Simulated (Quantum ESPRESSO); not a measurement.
# Bands by layer and vacuum level of bilayer T-CdBr2, part 3 of 3

How far below the vacuum do the levels of bilayer T-CdBr2 lie, and where along the normal do they sit? Spin–orbit coupling is left out of the bands unless a step names it.

Quantum ESPRESSO 7.5; DFT, PBEsol, plane waves, ultrasoft GBRV pseudopotentials, scalar-relativistic.

So far, gap on the k-mesh (eV): step 2 (relaxing the atoms) 3.04.

## Step 5: Bands by layer

The bands are solved at chosen points on the fixed potential, and their plane-wave coefficients give each state's share by layer.

bands.in reads:

```
&control
  calculation = 'bands'
  prefix = 'pes'
  outdir = './tmp'
  pseudo_dir = './pp'
  verbosity = 'high'
/
&system
  ibrav = 0
  nat = 6
  ntyp = 2
  ecutwfc = 40.0
  ecutrho = 200.0
  occupations = 'smearing'
  nbnd = 37
  smearing = 'fd'
  degauss = 0.00147
/
&electrons
  conv_thr = 3.6e-08
  mixing_beta = 0.3
  electron_maxstep = 120
  mixing_mode = 'local-TF'
  diago_full_acc = .true.
/
ATOMIC_SPECIES
Br 79.9040 br_pbesol_v1.4.uspp.F.UPF
Cd 112.4140 cd_pbesol_v1.uspp.F.UPF
CELL_PARAMETERS angstrom
 3.949999880 0.000000000 0.000000000
 -1.974999940 3.420798650 0.000000000
 0.000000000 0.000000000 24.334997310
ATOMIC_POSITIONS crystal
Br 0.000000000 0.000000000 0.691929200
Cd 0.333333330 0.666666670 0.627701990
Br 0.666666670 0.333333330 0.563710510
Br 0.333333330 0.666666670 0.436289490
Cd 0.666666670 0.333333330 0.372298010
Br 0.000000000 0.000000000 0.308070800
K_POINTS crystal
48
 0.33333333 0.33333333 0.00000000 1
 0.31666667 0.31666667 0.00000000 1
 0.30000000 0.30000000 0.00000000 1
 0.28333333 0.28333333 0.00000000 1
 0.26666667 0.26666667 0.00000000 1
 0.25000000 0.25000000 0.00000000 1
 ! [... 40 more points ...]
 0.36666667 0.26666667 0.00000000 1
 0.35000000 0.30000000 0.00000000 1
```

On the command line:

```bash
$ OMP_NUM_THREADS=1 mpirun -n 4 pw.x -nk 4 -in bands.in > bands.out
```

The log of the run:

```text
[banner, memory and clock lines left out]
Program PWSCF v.7.5 starts

          URL

     Atomic positions and unit cell read from directory:
     ./tmp/pes.save/

     Message from routine setup:
     using ibrav=0 with symmetry is DISCOURAGED, use correct ibrav instead

     G-vector sticks info

     bravais-lattice index     =            0
     lattice parameter (alat)  =       7.4644  a.u.
     unit-cell volume          =    2218.9755 (a.u.)^3
     number of atoms/cell      =            6
     number of atomic types    =            2
     number of electrons       =        52.00
     number of Kohn-Sham states=           37
     kinetic-energy cutoff     =      40.0000  Ry
     charge density cutoff     =     200.0000  Ry
     Exchange-correlation= SLA  PW   PSX  PSC
                           (   1   4  10   8   0   0   0)

     celldm(1)=   7.464418  celldm(2)=   0.000000  celldm(3)=   0.000000
     celldm(4)=   0.000000  celldm(5)=   0.000000  celldm(6)=   0.000000

     crystal axes: (cart. coord. in units of alat)
               a(1) = (   1.000000   0.000000   0.000000 )
               a(2) = (  -0.500000   0.866025   0.000000 )
               a(3) = (   0.000000   0.000000   6.160759 )

     reciprocal axes: (cart. coord. in units 2 pi/alat)
               b(1) = (  1.000000  0.577351 -0.000000 )
               b(2) = (  0.000000  1.154701  0.000000 )
               b(3) = (  0.000000 -0.000000  0.162318 )

     PseudoPot. # 1 for Br read from file:
     ./pp/br_pbesol_v1.4.uspp.F.UPF
     Pseudo is Ultrasoft + core correction, Zval =  7.0
     Generated by new atomic code, or converted to UPF format
     Using radial grid of  879 points,  6 beta functions with:
                l(1) =   0
                l(2) =   0
                l(3) =   1
                l(4) =   1
                l(5) =   2
                l(6) =   2
     Q(r) pseudized with  8 coefficients,  rinner =    1.200   1.200   1.200
                                                       1.200   1.200

     PseudoPot. # 2 for Cd read from file:
     ./pp/cd_pbesol_v1.uspp.F.UPF
     Pseudo is Ultrasoft + core correction, Zval = 12.0
     Generated by new atomic code, or converted to UPF format
     Using radial grid of  889 points,  6 beta functions with:
                l(1) =   0
                l(2) =   0
                l(3) =   1
                l(4) =   1
                l(5) =   2
                l(6) =   2
     Q(r) pseudized with  6 coefficients,  rinner =    1.000   1.000   1.000
                                                       1.000   1.000

     atomic species   valence    mass     pseudopotential
     Br                7.00    79.90400     Br( 1.00)
     Cd               12.00   112.41400     Cd( 1.00)

     12 Sym. Ops., with inversion, found

                                    s                        frac. trans.

      isym =  1     identity

 cryst.   s( 1) = (     1          0          0      )
                  (     0          1          0      )
                  (     0          0          1      )

 cart.    s( 1) = (  1.0000000  0.0000000  0.0000000 )
                  (  0.0000000  1.0000000  0.0000000 )
                  (  0.0000000  0.0000000  1.0000000 )

      isym =  2     180 deg rotation - cart. axis [1,0,0]

 cryst.   s( 2) = (     1          0          0      )
                  (    -1         -1          0      )
                  (     0          0         -1      )

 cart.    s( 2) = (  1.0000000  0.0000000  0.0000000 )
                  (  0.0000000 -1.0000000  0.0000000 )
                  (  0.0000000  0.0000000 -1.0000000 )

      isym =  3     120 deg rotation - cryst. axis [0,0,1]

 cryst.   s( 3) = (     0          1          0      )
                  (    -1         -1          0      )
                  (     0          0          1      )

 cart.    s( 3) = ( -0.5000000 -0.8660258  0.0000000 )
                  (  0.8660250 -0.5000000  0.0000000 )
                  (  0.0000000  0.0000000  1.0000000 )

      isym =  4     120 deg rotation - cryst. axis [0,0,-1]

 cryst.   s( 4) = (    -1         -1          0      )
                  (     1          0          0      )
                  (     0          0          1      )

 cart.    s( 4) = ( -0.5000000  0.8660258  0.0000000 )
                  ( -0.8660250 -0.5000000  0.0000000 )
                  (  0.0000000  0.0000000  1.0000000 )

      isym =  5     180 deg rotation - cryst. axis [0,1,0]

 cryst.   s( 5) = (    -1         -1          0      )
[...]
cart.    s( 5) = ( -0.5000000 -0.8660258  0.0000000 )
[...]
isym =  6     180 deg rotation - cryst. axis [1,1,0]

 cryst.   s( 6) = (     0          1          0      )
[...]
cart.    s( 6) = ( -0.5000000  0.8660258  0.0000000 )
[...]
isym =  7     inversion

 cryst.   s( 7) = (    -1          0          0      )
[...]
cart.    s( 7) = ( -1.0000000  0.0000000  0.0000000 )
[...]
isym =  8     inv. 180 deg rotation - cart. axis [1,0,0]

 cryst.   s( 8) = (    -1          0          0      )
[...]
cart.    s( 8) = ( -1.0000000  0.0000000  0.0000000 )
[...]
isym =  9     inv. 120 deg rotation - cryst. axis [0,0,1]

 cryst.   s( 9) = (     0         -1          0      )
[...]
cart.    s( 9) = (  0.5000000  0.8660258  0.0000000 )
[...]
isym = 10     inv. 120 deg rotation - cryst. axis [0,0,-1]

 cryst.   s(10) = (     1          1          0      )
[...]
cart.    s(10) = (  0.5000000 -0.8660258  0.0000000 )
[...]
isym = 11     inv. 180 deg rotation - cryst. axis [0,1,0]

 cryst.   s(11) = (     1          1          0      )
                  (     0         -1          0      )
                  (     0          0          1      )

 cart.    s(11) = (  0.5000000  0.8660258  0.0000000 )
                  (  0.8660250 -0.5000000  0.0000000 )
                  (  0.0000000  0.0000000  1.0000000 )

      isym = 12     inv. 180 deg rotation - cryst. axis [1,1,0]

 cryst.   s(12) = (     0         -1          0      )
                  (    -1          0          0      )
                  (     0          0          1      )

 cart.    s(12) = (  0.5000000 -0.8660258  0.0000000 )
                  ( -0.8660250 -0.5000000  0.0000000 )
                  (  0.0000000  0.0000000  1.0000000 )

   Cartesian axes

     site n.     atom                  positions (alat units)
         1        Br     tau(   1) = (   0.0000000   0.0000000   4.2628090  )
[...]
k(   14) = (   0.1166667   0.2020727   0.0000000), wk =   0.0416667
        k(   15) = (   0.1000000   0.1732052   0.0000000), wk =   0.0416667
        k(   16) = (   0.0833333   0.1443376   0.0000000), wk =   0.0416667
[...]
cryst. coord.
[...]
k(   41) = (   0.4666667   0.0666667   0.0000000), wk =   0.0416667
        k(   42) = (   0.4500000   0.1000000   0.0000000), wk =   0.0416667
        k(   43) = (   0.4333333   0.1333333   0.0000000), wk =   0.0416667
        k(   44) = (   0.4166667   0.1666667   0.0000000), wk =   0.0416667
        k(   45) = (   0.4000000   0.2000000   0.0000000), wk =   0.0416667
        k(   46) = (   0.3833333   0.2333333   0.0000000), wk =   0.0416667
        k(   47) = (   0.3666667   0.2666667   0.0000000), wk =   0.0416667
        k(   48) = (   0.3500000   0.3000000   0.0000000), wk =   0.0416667

     Dense  grid:   106059 G-vectors     FFT dimensions: (  36,  36, 216)

     Smooth grid:    75569 G-vectors     FFT dimensions: (  32,  32, 192)

     Dynamical RAM for                 wfc:       5.35 MB

     Dynamical RAM for     wfc (w. buffer):       5.35 MB

     Dynamical RAM for           str. fact:       3.24 MB

     Dynamical RAM for           local pot:       0.00 MB

     Dynamical RAM for          nlocal pot:      15.62 MB

     Dynamical RAM for                qrad:       2.27 MB

     Dynamical RAM for          rho,v,vnew:      11.26 MB

     Dynamical RAM for           G-vectors:       6.65 MB

     Dynamical RAM for          h,s,v(r/c):       0.25 MB

     Dynamical RAM for          <psi|beta>:       0.06 MB

     Dynamical RAM for                 psi:      10.70 MB

     Dynamical RAM for                hpsi:      10.70 MB

     Dynamical RAM for                spsi:      10.70 MB

     Dynamical RAM for      wfcinit/wfcrot:      10.74 MB

     Dynamical RAM for           addusdens:      78.08 MB

     Check: negative core charge=   -0.000001

     The potential is recalculated from file :
     ./tmp/pes.save/charge-density

     negative rho (up, down):  4.853E-02 0.000E+00
     Starting wfcs are   34 randomized atomic wfcs +    3 random wfcs

     Band Structure Calculation
     Davidson diagonalization with overlap

     Computing kpt #:     1  of    12 on this pool

     Computing kpt #:     2  of    12 on this pool

     Computing kpt #:     3  of    12 on this pool

     Computing kpt #:     4  of    12 on this pool
     c_bands:  2 eigenvalues not converged

     Computing kpt #:     5  of    12 on this pool

     Computing kpt #:     6  of    12 on this pool

     Computing kpt #:     7  of    12 on this pool

     Computing kpt #:     8  of    12 on this pool

     Computing kpt #:     9  of    12 on this pool

     Computing kpt #:    10  of    12 on this pool

     Computing kpt #:    11  of    12 on this pool
     c_bands:  1 eigenvalues not converged

     Computing kpt #:    12  of    12 on this pool

     ethr =  6.92E-11,  avg # of iterations =100.3

     End of band structure calculation

          k = 0.3333 0.5774 0.0000 (  9420 PWs)   bands (ev):

   -14.8978 -14.8978 -14.8587 -14.8587  -8.3388  -8.3315  -8.3313  -8.3313
    -8.2100  -8.2100  -8.2081  -8.2081  -8.1744  -8.1744  -5.1968  -5.1968
    -4.0518  -3.9879  -3.9879  -3.8572  -3.6101  -3.6101  -2.2031  -2.1065
    -2.1065  -2.0091   2.8279   2.8279   5.4068   5.7356   5.7356   6.1041
     7.5056   7.5056   7.7083   7.8415   7.8415

          k = 0.3167 0.5485 0.0000 (  9422 PWs)   bands (ev):

   -14.9057 -14.8934 -14.8598 -14.8597  -8.3531  -8.3471  -8.3228  -8.3197
    -8.2173  -8.2144  -8.2067  -8.2022  -8.1722  -8.1674  -5.2145  -5.1815
    -4.0818  -4.0313  -3.9224  -3.8641  -3.6385  -3.5140  -2.2360  -2.1186
    -2.0785  -1.9896   2.7932   2.8516   5.4094   5.6636   5.7919   6.1025
     7.4147   7.4627   7.7310   7.8342   7.8365

          k = 0.3000 0.5196 0.0000 (  9422 PWs)   bands (ev):

   -14.9181 -14.8938 -14.8628 -14.8615  -8.3729  -8.3655  -8.3167  -8.3140
    -8.2224  -8.2160  -8.2090  -8.2038  -8.1621  -8.1567  -5.2315  -5.1675
    -4.1472  -4.0081  -3.9274  -3.8481  -3.5644  -3.3975  -2.3025  -2.0942
    -2.0863  -1.9348   2.7565   2.8646   5.4090   5.6029   5.8187   6.0931
     7.2630   7.3711   7.7051   7.8016   7.8049

          k = 0.2833 0.4907 0.0000 (  9422 PWs)   bands (ev):

   -14.9357 -14.9016 -14.8674 -14.8623  -8.3927  -8.3842  -8.3158  -8.3137
    -8.2258  -8.2163  -8.2132  -8.2077  -8.1519  -8.1471  -5.2436  -5.1527
    -4.1911  -3.9744  -3.9650  -3.7808  -3.4466  -3.2728  -2.3665  -2.1040
    -2.0679  -1.8728   2.7242   2.8717   5.3958   5.5629   5.8145   6.0816
     7.1173   7.2502   7.5954   7.7544   7.7650

          k = 0.2667 0.4619 0.0000 (  9428 PWs)   bands (ev):

[...]
6.9889   7.1150   7.4284   7.6841   7.7201

          k = 0.2500 0.4330 0.0000 (  9440 PWs)   bands (ev):

[...]
6.8805   6.9701   7.2354   7.5840   7.6190

          k = 0.2333 0.4041 0.0000 (  9449 PWs)   bands (ev):

[...]
6.7887   6.8133   7.0315   7.4542   7.4602

          k = 0.2167 0.3753 0.0000 (  9465 PWs)   bands (ev):

[...]
6.6447   6.6957   6.8304   7.2997   7.3134

          k = 0.2000 0.3464 0.0000 (  9479 PWs)   bands (ev):

[...]
6.4821   6.5476   6.6698   7.1815   7.1924

          k = 0.1833 0.3175 0.0000 (  9479 PWs)   bands (ev):

[...]
6.3419   6.3692   6.5499   7.0736   7.1686

          k = 0.1667 0.2887 0.0000 (  9497 PWs)   bands (ev):

[...]
6.1288   6.3062   6.4538   6.9996   7.2108

          k = 0.1500 0.2598 0.0000 (  9521 PWs)   bands (ev):

[...]
5.9315   6.2492   6.3977   6.9585   7.1799

          k = 0.1333 0.2309 0.0000 (  9529 PWs)   bands (ev):

[...]
5.7653   6.1865   6.3774   6.9342   7.0947

          k = 0.1167 0.2021 0.0000 (  9523 PWs)   bands (ev):

[...]
5.6400   6.1297   6.3699   6.9022   7.0136

          k = 0.1000 0.1732 0.0000 (  9523 PWs)   bands (ev):

[...]
5.5763   6.0985   6.3549   6.8432   6.9347

          k = 0.0833 0.1443 0.0000 (  9519 PWs)   bands (ev):

[...]
5.6169   6.1128   6.3280   6.7567   6.8514

[...]
k = 0.4667 0.3464 0.0000 (  9440 PWs)   bands (ev):

[...]
6.6574   6.7740   6.8675   7.1083   7.9959

          k = 0.4500 0.3753 0.0000 (  9444 PWs)   bands (ev):

[...]
6.6351   6.8349   6.8987   7.0449   8.0123

          k = 0.4333 0.4041 0.0000 (  9430 PWs)   bands (ev):

[...]
6.5312   6.9375   6.9702   7.0752   8.0166

          k = 0.4167 0.4330 0.0000 (  9440 PWs)   bands (ev):

[...]
6.4431   7.0585   7.0853   7.1882   8.0124

          k = 0.4000 0.4619 0.0000 (  9442 PWs)   bands (ev):

[...]
6.6167   7.1823   7.2409   7.3574   8.0078

          k = 0.3833 0.4907 0.0000 (  9444 PWs)   bands (ev):

[...]
6.8468   7.3053   7.4213   7.5458   8.0111

          k = 0.3667 0.5196 0.0000 (  9450 PWs)   bands (ev):

   -14.9135 -14.8915 -14.8631 -14.8629  -8.3706  -8.3675  -8.3216  -8.3199
    -8.2362  -8.2244  -8.1869  -8.1855  -8.1641  -8.1565  -5.2361  -5.1740
    -4.1853  -4.0902  -3.8369  -3.7975  -3.6261  -3.3802  -2.2342  -2.2019
    -1.9918  -1.9724   2.7266   2.8563   5.4273   5.5061   5.8577   6.1311
     7.1134   7.4145   7.5937   7.7088   8.0288

          k = 0.3500 0.5485 0.0000 (  9444 PWs)   bands (ev):

   -14.9049 -14.8934 -14.8599 -14.8598  -8.3519  -8.3481  -8.3229  -8.3212
    -8.2231  -8.2165  -8.1993  -8.1984  -8.1729  -8.1678  -5.2150  -5.1824
    -4.0812  -4.0577  -3.9070  -3.8446  -3.6581  -3.5063  -2.2176  -2.1575
    -2.0433  -2.0022   2.7879   2.8520   5.4119   5.6428   5.8047   6.1079
     7.3668   7.4878   7.7045   7.8067   7.9069

     XML data file, pseudopotentials, collected wavefunctions

                                        0.00s GPU  (    1419 calls)
```

Elapsed: 5.8 min, on 4 MPI ranks of Intel Xeon at 2.50GHz (Skylake/Cascade Lake), shared host.

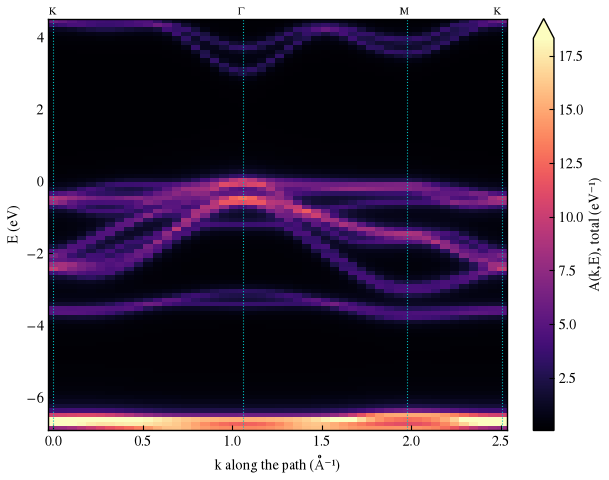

A(k,E), total over k along the path and E. Zero: valence-band maximum.

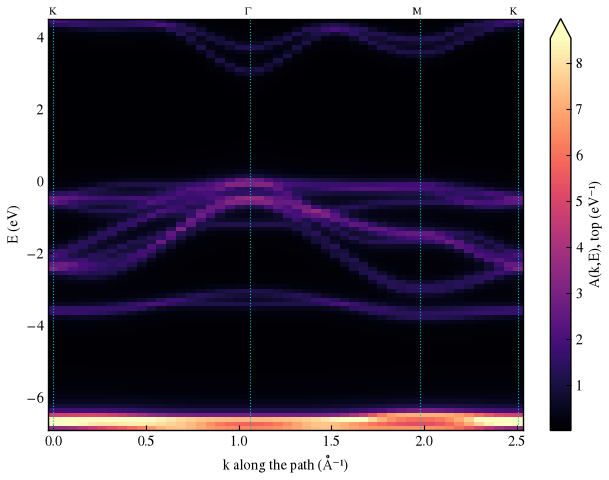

A(k,E), top over k along the path and E. Zero: valence-band maximum.

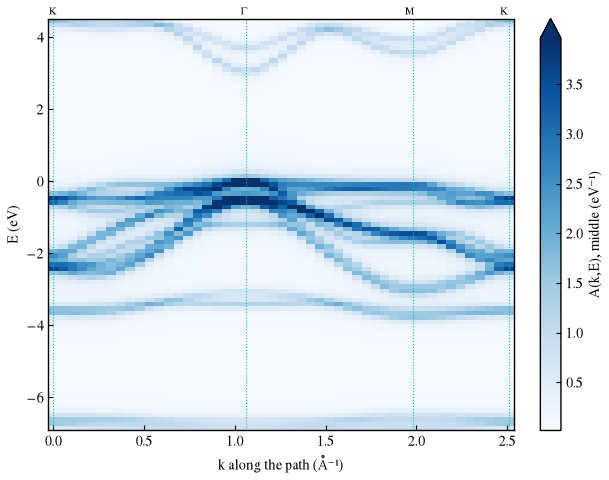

A(k,E), middle over k along the path and E. Zero: valence-band maximum.

Peaks of A(k,E) at the labelled points: for each region the eleven nearest the zero at most, each over 6 % of that point's highest, and the highest may be left out; weight and spread sum the levels within three half widths or 0.3 eV, so near peaks share levels. Peaks of the spectral function, the first 40 of 69 rows:

```csv
point,weight on,E (eV),A (1/eV),weight near the peak,rms spread of levels (eV)
K,total,-6.62,23.48,10,0.068
K,total,-3.6,6.518,2,0
K,total,-2.4,10.34,4,0.071
K,total,-2.02,7.497,3,0.116
K,total,-0.52,9.708,4,0.069
K,total,4.42,6.378,2,0
K,top,-6.62,11.01,4.655,0.067
K,top,-3.6,2.118,0.649,0
K,top,-2.4,3.334,1.229,0.064
K,top,-2.02,2.292,0.878,0.114
K,top,-0.52,2.85,1.214,0.072
K,top,4.42,2.292,0.719,0
K,middle,-6.72,1.508,0.691,0.074
K,middle,-6.62,1.459,0.691,0.074
K,middle,-3.6,2.282,0.702,0
K,middle,-2.42,3.697,1.542,0.08
K,middle,-2.02,2.912,1.245,0.12
K,middle,-0.52,4.008,1.572,0.062
K,middle,4.42,1.794,0.562,0
Γ,total,-6.62,15.32,6,0.086
Γ,total,-3.42,3.512,1,0
Γ,total,-3.08,3.496,1,0
Γ,total,-1.2,3.629,1,0
Γ,total,-0.52,14.77,5,0.036
Γ,total,-0.04,12.19,4,0.033
Γ,total,3.04,3.3,1,0
Γ,total,3.72,3.297,1,0
Γ,top,-6.62,7.315,2.833,0.085
Γ,top,-3.42,1.136,0.318,0
Γ,top,-3.08,1.311,0.38,0
Γ,top,-1.2,1.169,0.328,0
Γ,top,-0.52,4.02,1.352,0.035
Γ,top,-0.04,3.573,1.171,0.033
Γ,top,3.04,1.106,0.335,0
Γ,top,3.72,1.197,0.365,0
Γ,middle,-3.42,1.239,0.364,0
Γ,middle,-3.08,0.875,0.24,0
Γ,middle,-1.2,1.29,0.344,0
Γ,middle,-0.52,6.727,2.295,0.036
Γ,middle,-0.02,5.071,1.658,0.032
```

States with weight above 0.08 nearest the zero at K of the zone, within the window kept, -6.9 to 4.5 eV (levels that the program groups as degenerate share a row):

```csv
E (eV),"weight, total","weight, top","weight, middle"
-6.58,2.00,0.90,0.20
-3.60,2.00,0.65,0.70
-2.46,1.00,0.22,0.56
-2.39,2.00,0.74,0.51
-2.26,1.00,0.27,0.47
-2.02,2.00,0.61,0.78
-0.61,1.00,0.35,0.29
-0.51,2.00,0.54,0.92
-0.41,1.00,0.32,0.36
4.42,2.00,0.72,0.56
```

States with weight above 0.08 nearest the zero at Γ of the zone, within the window kept, -6.9 to 4.5 eV (levels that the program groups as degenerate share a row):

```csv
E (eV),"weight, total","weight, top","weight, middle"
-3.42,1.00,0.32,0.36
-3.08,1.00,0.38,0.24
-1.21,1.00,0.33,0.34
-0.55,2.00,0.46,1.09
-0.53,1.00,0.31,0.38
-0.47,2.00,0.59,0.82
-0.07,2.00,0.65,0.69
0.00,2.00,0.52,0.96
3.04,1.00,0.34,0.33
3.72,1.00,0.36,0.27
```

States with weight above 0.08 nearest the zero at M of the zone, within the window kept, -6.9 to 4.5 eV (levels that the program groups as degenerate share a row):

```csv
E (eV),"weight, total","weight, top","weight, middle"
-3.07,1.00,0.29,0.41
-2.90,1.00,0.33,0.34
-1.65,1.00,0.34,0.32
-1.54,1.00,0.27,0.47
-1.44,1.00,0.29,0.42
-1.43,1.00,0.31,0.38
-0.58,1.00,0.34,0.32
-0.26,1.00,0.30,0.40
-0.16,1.00,0.30,0.40
-0.10,1.00,0.26,0.48
```

## Step 6: Summary of results

| Item | Value |
| --- | --- |
| ionisation potential | 7.13 eV |
| electron affinity (Kohn–Sham) | 4.09 eV |

**Reading.** The valence top of bilayer T-CdBr2 lies 7.13 eV below the vacuum and the lowest empty level 4.09 eV. The gap on the path is direct at Γ. The in-plane lattice is the parent's, not this functional's own, and band edges are sensitive to such strain. Spin–orbit coupling is left out, which matters for the heavy atoms here. The affinity uses the Kohn–Sham gap, which is too small, so the true affinity is lower and the true ionisation potential usually higher.

[Logs are printed without paths, hosts, clocks, repeated set-up lines and the standing remarks that a program may print on its own settings, such as how far it seeks lower states.]

[Hosts, paths, dates, database ids (printed as entryN), source tags and the programs' standing remarks are cut or masked in the printed files.]

[Maps of the electrostatic potential energy from the unnamed code leave out the sawtooth potential of an applied field or a dipole correction, so their vacuum need not be flat; work functions include it.]
